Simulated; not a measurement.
# ZrO₂: density of states around the gap, and what it means for S

ZrO₂, monoclinic, space group P2₁/c (No. 14), with a = 5.128 Å, b = 5.211 Å, c = 5.296 Å and β = 99.6°. Bands from the unnamed code (PBEsol, 6 × 6 × 6 k-points) were interpolated to a fine mesh. Transport follows from them with one relaxation time τ for all states and with bands that stay as they are when carriers are added. The cell was relaxed with the same functional.

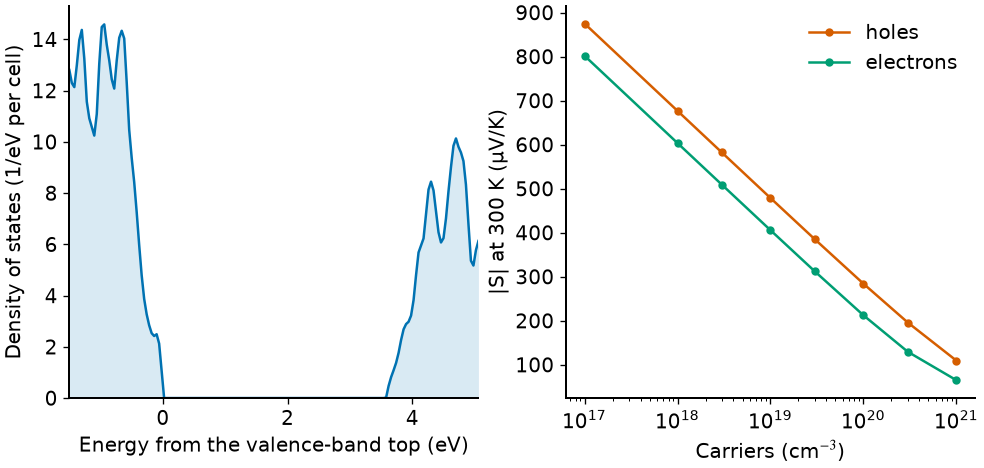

The computed gap is 3.60 eV; gaps from PBEsol are as a rule too small. Within 0.3 eV of the edges of the gap the cell has 0.75 states below and 0.47 above, both spins counted. Where an edge holds more states, the same number of carriers leaves the Fermi level further out of the band, so |S| is larger for holes: 284 against 212 µV/K for electrons at 10²⁰ cm⁻³. The bands have no spin–orbit coupling, which in a crystal with Zr shifts and splits the band edges somewhat.

Wall times in the study that this comes from, which may hold more runs than are used here (unnamed code, PBEsol, ZrO2, 12 atoms, k-mesh 4×4×4, cutoff 600 eV), all on 4 threads of Intel Xeon Platinum 8488C (Sapphire Rapids), shared host:

| run | dense mesh | runs | wall time |
| --- | --- | --- | --- |
| SCF | – | 1 | 6.4 s |
| cell relaxation | – | 2 | 34 to 49 s each |
| SCF, dense-mesh levels and bands, from a saved state | 6×6×6 | 1 | 17 s |
| SCF and states at listed k-points, from a saved state | – | 3 | 5.7 to 28 s each |

Each time is that of one step. Some steps read the files of earlier runs, which need not all be listed here.
